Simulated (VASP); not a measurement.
## CdS (Hawleyite): optical spectrum

What does the band structure of CdS (Hawleyite) give for its optical response? The cell is of the zinc-blende type, one of the forms listed for this formula. The start is a cell from a database of measured crystal structures.

Method: PBE; plane waves and PAW (Cd, S), in the first sound run; inputs show where later runs differ, in VASP 6.6.1.

### Step 1. The structure

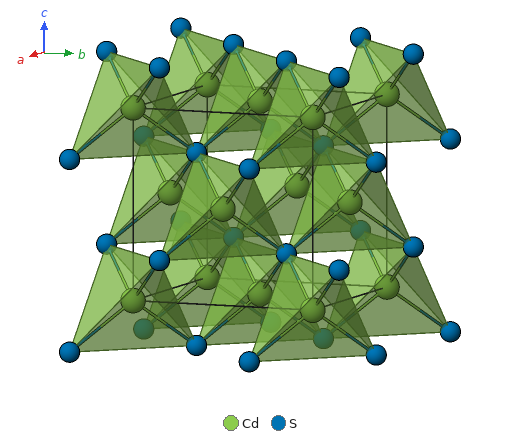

The starting structure, seen slightly off an axis (cadmium green, sulfur blue). This picture shows the conventional cell, with its axes. Some periodic images of atoms are drawn too.

Structure file:

```cif
data_structure
_symmetry_space_group_name_H-M 'P 1'
_symmetry_Int_Tables_number 1
_cell_length_a 4.1246
_cell_length_b 4.1246
_cell_length_c 4.1246
_cell_angle_alpha 60.000
_cell_angle_beta 60.000
_cell_angle_gamma 60.000
_cell_volume 49.62
loop_
_atom_site_label
_atom_site_type_symbol
_atom_site_fract_x
_atom_site_fract_y
_atom_site_fract_z
_atom_site_occupancy
Cd1 Cd 0.00000 0.00000 0.00000 1
S2 S 0.75000 0.75000 0.75000 1
```

### Step 2. Ground state

The ground state comes first.

INCAR reads:

```
SYSTEM = CdS
PREC = Accurate
ENCUT = 400
EDIFF = 1E-07
NELM = 100
ISMEAR = 0
SIGMA = 0.05
LREAL = .FALSE.
ALGO = Normal
GGA = PE
NBANDS = 15
LORBIT = 11
LWAVE = .FALSE.
LCHARG = .FALSE.
KPAR = 4
```

POSCAR reads:

```
CdS
1.0
    0.0000000000      2.9165000000      2.9165000000
    2.9165000000      0.0000000000      2.9165000000
    2.9165000000      2.9165000000      0.0000000000
Cd S
1 1
Direct
    0.0000000000      0.0000000000      0.0000000000
    0.7500000000      0.7500000000      0.7500000000
```

KPOINTS reads:

```
Automatic mesh
0
Gamma
7 7 7
0 0 0
```

The projector-augmented-wave data sets are Cd and S (PBE family, release 64).

Started as:

```bash
$ mpirun -np 4 vasp_std
```

The log of the run:

```text
[banner, memory and clock lines left out]
running    4 mpi-ranks, on    1 nodes
 distrk:  each k-point on    1 cores,    4 groups
 distr:  one band on    1 cores,    1 groups

 POSCAR found type information on POSCAR CdS
 POSCAR found :  2 types and       2 ions
 LDA part: xc-table for (Slater+PW92), standard interpolation
 POSCAR, INCAR and KPOINTS ok, starting setup
 FFT: planning ... GRIDC
 FFT: planning ... GRID_SOFT
 FFT: planning ... GRID
 WAVECAR not read
 entering main loop
       N       E                     dE             d eps       ncg     rms          rms(c)
DAV:   1     0.971322076724E+02    0.97132E+02   -0.78908E+03   608   0.889E+02
DAV:   2    -0.304316460835E+01   -0.10018E+03   -0.95701E+02   726   0.248E+02
DAV:   3    -0.664191796148E+01   -0.35988E+01   -0.35932E+01   726   0.496E+01
DAV:   4    -0.666337092069E+01   -0.21453E-01   -0.21451E-01   761   0.372E+00
DAV:   5    -0.666366778201E+01   -0.29686E-03   -0.29686E-03   733   0.412E-01    0.815E+00
DAV:   6    -0.613657152205E+01    0.52710E+00   -0.87993E-01   893   0.123E+01    0.651E+00
DAV:   7    -0.611708630713E+01    0.19485E-01   -0.20960E-01   698   0.329E+00    0.318E+00
DAV:   8    -0.611729464345E+01   -0.20834E-03   -0.19257E-02   677   0.187E+00    0.315E-01
DAV:   9    -0.611716138562E+01    0.13326E-03   -0.23511E-03   698   0.756E-01    0.635E-02
DAV:  10    -0.611728935238E+01   -0.12797E-03   -0.27051E-04   691   0.172E-01    0.692E-02
DAV:  11    -0.611736914481E+01   -0.79792E-04   -0.12295E-04   678   0.996E-02    0.186E-02
DAV:  12    -0.611735999706E+01    0.91478E-05   -0.32516E-05   837   0.777E-02    0.100E-02
DAV:  13    -0.611736125783E+01   -0.12608E-05   -0.49067E-06   642   0.142E-02    0.127E-02
DAV:  14    -0.611736101406E+01    0.24377E-06   -0.29620E-07   782   0.325E-03    0.486E-03
DAV:  15    -0.611736099694E+01    0.17121E-07   -0.17236E-08   412   0.965E-04
   1 F= -.61173610E+01 E0= -.61173610E+01  d E =-.278768E-13
```

Run time: 4.6 s. Hardware: 4 MPI ranks of Intel Xeon Platinum 8259CL at 2.50GHz (Skylake/Cascade Lake), shared host; peak memory 0.59 GiB; 16 s of CPU time.

The logs omit lines about the potential files and the build; timing stands in the text.

OUTCAR, selected parts (step 2):

```text
ion  position               nearest neighbor table
   1  0.000  0.000  0.000-   2 2.53   2 2.53   2 2.53   2 2.53
   2  0.750  0.750  0.750-   1 2.53   1 2.53   1 2.53   1 2.53

  LATTYP: Found a face centered cubic cell.
 ALAT       =     5.8330000000

 Subroutine GETGRP returns: Found 24 space group operations
 (whereof 24 operations were pure point group operations)

The static configuration has the point symmetry T_d .

 Found     20 irreducible k-points:

   k-points           NKPTS =     20   k-points in BZ     NKDIM =     20   number of bands    NBANDS=     15

   dimension x,y,z NGX =    28 NGY =   28 NGZ =   28
   dimension x,y,z NGXF=    56 NGYF=   56 NGZF=   56

   ENCUT  =  400.0 eV  29.40 Ry    5.42 a.u.   6.73  6.73  6.73*2*pi/ulx,y,z

   NELECT =      18.0000    total number of electrons

 k-points in reciprocal lattice and weights: Automatic mesh
   0.00000000  0.00000000  0.00000000       0.003
   0.14285714  0.00000000  0.00000000       0.023
   0.28571429  0.00000000  0.00000000       0.023
   0.42857143  0.00000000  0.00000000       0.023
   0.14285714  0.14285714  0.00000000       0.017
   0.28571429  0.14285714  0.00000000       0.070
   0.42857143  0.14285714  0.00000000       0.070
  -0.42857143  0.14285714  0.00000000       0.070
  -0.28571429  0.14285714  0.00000000       0.070
[...]
-0.42857143  0.42857143  0.14285714       0.070
  -0.28571429  0.42857143  0.14285714       0.070

 average (electrostatic) potential at core
       1 -39.2796       2 -89.1680

 E-fermi :   1.5559

 k-point     1 :       0.0000    0.0000    0.0000
  band No.  band energies     occupation
    ...
      5      -5.9309      2.00000
      6      -5.9309      2.00000
      7       1.3166      2.00000
      8       1.3166      2.00000
      9       1.3166      2.00000
     10       2.4633      0.00000
     11       7.8610      0.00000
     12       7.8610      0.00000
     13       7.8610      0.00000
     14      12.7594      0.00000
    ...

 k-point     2 :       0.1429    0.0000    0.0000
  band No.  band energies     occupation
    ...
      5      -5.9326      2.00000
      6      -5.9326      2.00000
      7       0.0847      2.00000
      8       1.1606      2.00000
      9       1.1606      2.00000
     10       3.4472      0.00000
     11       7.5636      0.00000
     12       8.1106      0.00000
     13       8.1106      0.00000
     14      12.1077      0.00000
    ...

 k-point     3 :       0.2857    0.0000    0.0000
  band No.  band energies     occupation
    ...
      5      -5.9225      2.00000
      6      -5.9225      2.00000
      7      -1.5856      2.00000
      8       0.8377      2.00000
      9       0.8377      2.00000
     10       4.2120      0.00000
     11       7.7734      0.00000
     12       8.4002      0.00000
     13       8.4002      0.00000
     14      12.1029      0.00000
    ...

  Total        0.8670582      0.8670582      0.8670582      0.0000000     -0.0000000      0.0000000
  in kB       27.9990250     27.9990250     27.9990250      0.0000000     -0.0000000      0.0000000
  external PRESSURE =      27.9990250 kB  Pullay stress =       0.0000000 kB

  energy-cutoff  :      400.00
  volume of cell :       49.62
      direct lattice vectors                 reciprocal lattice vectors
     0.000000000  2.916500000  2.916500000    -0.171438368  0.171438368  0.171438368
     2.916500000  0.000000000  2.916500000     0.171438368 -0.171438368  0.171438368
     2.916500000  2.916500000  0.000000000     0.171438368  0.171438368 -0.171438368

 POSITION                                       TOTAL-FORCE (eV/Angst)
 -----------------------------------------------------------------------------------
      0.00000      0.00000      0.00000        -0.000000      0.000000      0.000000
      4.37475      4.37475      4.37475         0.000000     -0.000000     -0.000000
 -----------------------------------------------------------------------------------
    total drift:                                0.000001      0.000001      0.000001

  FREE ENERGIE OF THE ION-ELECTRON SYSTEM (eV)
  ---------------------------------------------------
  free  energy   TOTEN  =        -6.1173609969 eV

  energy  without entropy=       -6.1173609969  energy(sigma->0) =       -6.11736100

 total charge
# of ion       s       p       d       tot
------------------------------------------
    1        0.427   0.327   9.561  10.315
    2        1.323   2.403   0.000   3.726
--------------------------------------------------
tot          1.750   2.730   9.561  14.041

[... 3 further parts left out ...]
```

The gap is read on the k-mesh alone, so it is an upper bound where the band edges lie off the mesh.

Numbers from this step:

| Quantity | Value |
| --- | --- |
| free energy (TOTEN) | -6.117 eV |
| Fermi energy | 1.556 eV |
| pressure | 2.800 GPa |
| gap on the k-mesh | 1.147 eV |
| least direct gap on the k-mesh | 1.147 eV |

The cell has a gap of 1.15 eV on this mesh and a pressure of +2.8 GPa, which holds the misfit of the given cell and coordinates with this functional, and any error of cutoff, mesh and data sets. Spin-orbit coupling is left out, which can shift or reorder these edges.

### Step 3. Spectrum

LOPTICS sums the direct transitions; the mesh is finer and NBANDS larger than for the ground state.

Edit INCAR of step 2 so:

```diff
@@ -10,4 +10,3 @@
 GGA = PE
-NBANDS = 15
-LORBIT = 11
+NBANDS = 32
 LWAVE = .FALSE.
@@ -15 +14,4 @@
 KPAR = 4
+LOPTICS = .TRUE.
+NEDOS = 2000
+CSHIFT = 0.1
```

POSCAR is that of step 2.

KPOINTS reads:

```
Automatic mesh
0
Gamma
10 10 10
0 0 0
```

Started as:

```bash
$ mpirun -np 4 vasp_std
```

The log of the run:

```text
[... set-up lines as in an earlier step ...]
 entering main loop
       N       E                     dE             d eps       ncg     rms          rms(c)
DAV:   1     0.118655910075E+03    0.11866E+03   -0.67754E+03  3168   0.417E+02
DAV:   2    -0.134862781052E+01   -0.12000E+03   -0.10664E+03  3576   0.147E+02
DAV:   3    -0.664364697588E+01   -0.52950E+01   -0.52572E+01  3728   0.334E+01
DAV:   4    -0.666396365557E+01   -0.20317E-01   -0.20315E-01  3352   0.214E+00
DAV:   5    -0.666406911234E+01   -0.10546E-03   -0.10546E-03  3704   0.139E-01    0.815E+00
DAV:   6    -0.614066532269E+01    0.52340E+00   -0.25151E-01  3760   0.575E+00    0.661E+00
DAV:   7    -0.611790468903E+01    0.22761E-01   -0.10991E-01  3640   0.131E+00    0.315E+00
DAV:   8    -0.611802424980E+01   -0.11956E-03   -0.12547E-02  3464   0.757E-01    0.292E-01
DAV:   9    -0.611812325212E+01   -0.99002E-04   -0.77292E-04  3664   0.261E-01    0.832E-02
DAV:  10    -0.611820645979E+01   -0.83208E-04   -0.11393E-04  3544   0.691E-02    0.663E-02
DAV:  11    -0.611828046578E+01   -0.74006E-04   -0.80941E-05  3472   0.343E-02    0.248E-02
DAV:  12    -0.611828051224E+01   -0.46463E-07   -0.11258E-06  3536   0.406E-03    0.109E-02
DAV:  13    -0.611828147559E+01   -0.96335E-06   -0.10645E-06  3480   0.373E-03    0.493E-03
DAV:  14    -0.611828143772E+01    0.37870E-07   -0.14593E-08  3080   0.531E-04
   1 F= -.61182814E+01 E0= -.61182814E+01  d E =-.294530E-11
 optical routines
 imaginary and real dielectric function
 recalculating local potential from charge density
 direction            1
 direction            2
 direction            3
```

Elapsed: 14 s, on 4 MPI ranks; peak memory 0.84 GiB.

OUTCAR, selected parts (step 3):

```text
The static configuration has the point symmetry T_d .

 Found     47 irreducible k-points:

   k-points           NKPTS =     47   k-points in BZ     NKDIM =     47   number of bands    NBANDS=     32

   NELECT =      18.0000    total number of electrons

 E-fermi :   1.5227

 k-point     1 :       0.0000    0.0000    0.0000
  band No.  band energies     occupation
    ...
      5      -5.9309      2.00000
      6      -5.9309      2.00000
      7       1.3155      2.00000
      8       1.3155      2.00000
      9       1.3155      2.00000
     10       2.4628      0.00000
     11       7.8608      0.00000
     12       7.8608      0.00000
     13       7.8608      0.00000
     14      12.7533      0.00000
    ...

 k-point     2 :       0.1000    0.0000    0.0000
  band No.  band energies     occupation
    ...
      5      -5.9324      2.00000
      6      -5.9324      2.00000
      7       0.5709      2.00000
      8       1.2352      2.00000
      9       1.2352      2.00000
     10       3.0908      0.00000
     11       7.6717      0.00000
     12       7.9946      0.00000
     13       7.9946      0.00000
     14      12.3429      0.00000
    ...

  Total        0.8672038      0.8672038      0.8672038      0.0000000      0.0000000      0.0000000
  in kB       28.0037246     28.0037246     28.0037246      0.0000000      0.0000000      0.0000000
  external PRESSURE =      28.0037246 kB  Pullay stress =       0.0000000 kB

 POSITION                                       TOTAL-FORCE (eV/Angst)
 -----------------------------------------------------------------------------------
      0.00000      0.00000      0.00000        -0.000000     -0.000000      0.000000
      4.37475      4.37475      4.37475         0.000000      0.000000     -0.000000
 -----------------------------------------------------------------------------------
    total drift:                                0.000001      0.000001      0.000001

  FREE ENERGIE OF THE ION-ELECTRON SYSTEM (eV)
  ---------------------------------------------------
  free  energy   TOTEN  =        -6.1182814377 eV

  energy  without entropy=       -6.1182814377  energy(sigma->0) =       -6.11828144

 plasma frequency squared (from intraband transitions) (eV^2)
  --------------------------------------------------------------------------------------
       0.000       0.000      -0.000
       0.000       0.000       0.000
      -0.000       0.000       0.000

[... 6 parts as in an earlier step ...]

[... 6 further parts left out ...]
```

These are independent-particle spectra without excitons or local fields, and fine structure depends on the mesh and on CSHIFT.

Numbers from this step:

```yaml
free_energy_toten: -6.118 eV
fermi_energy: 1.523 eV
```

The imaginary dielectric function, xx has structure finer than the step of the table below, so its rows give means over 1 eV, whole bins alone (the curve runs from 0 to 25.0 eV). Peaks (eV: height): 1.9: 2.91, 3.9: 6.18, 4.2: 6.28, 6.0: 9.57, 7.6: 8.41.

Absorption under the direct gap is the tail of the CSHIFT broadening, and fine structure depends on the mesh. Imaginary dielectric function, xx against photon energy; means over each step:

```csv
photon energy (eV),"imaginary dielectric function, xx"
1,0.567
2,1.53
3,2.53
4,4.66
5,4.93
6,8.12
7,6.86
8,6.10
9,2.78
10,1.77
11,1.68
12,1.37
13,0.965
14,0.989
15,0.801
16,0.600
17,0.570
18,0.445
19,0.396
20,0.542
21,0.407
22,0.322
23,0.321
24,0.270
```

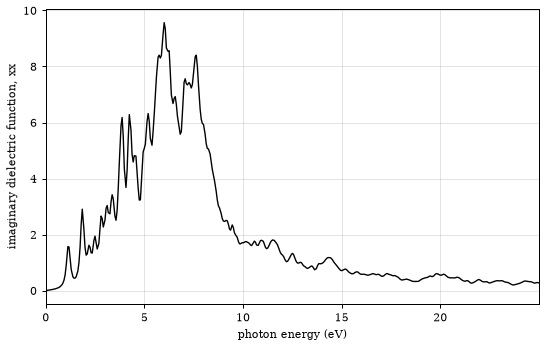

Imaginary dielectric function, xx, plotted against photon energy.

The real dielectric function, xx by photon energy:

```csv
photon energy (eV),"real dielectric function, xx"
0.0,6.52
2.5,6.89
5.0,6.54
7.5,0.545
10.0,-0.898
12.5,-0.381
15.0,-0.115
17.5,0.187
20.0,0.411
22.5,0.486
```

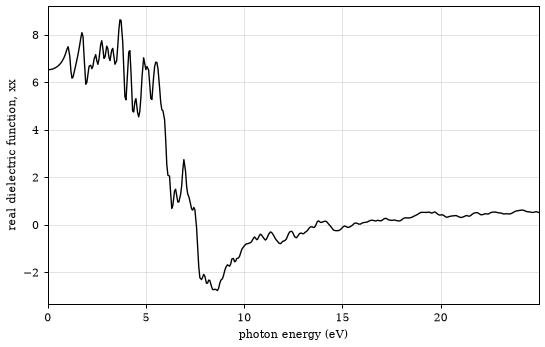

Real dielectric function, xx against photon energy.

(Part 1 of 3 ends here.)

[Lines on the potential files, build, host, timing and source positions are cut from VASP's logs without a mark.]

[Logs are printed without paths, hosts, clocks, repeated set-up lines and the standing remarks that a program may print on its own settings, such as how far it seeks lower states.]

[Hosts, paths, dates, database ids (printed as entryN), source tags and the programs' standing remarks are cut or masked in the printed files.]
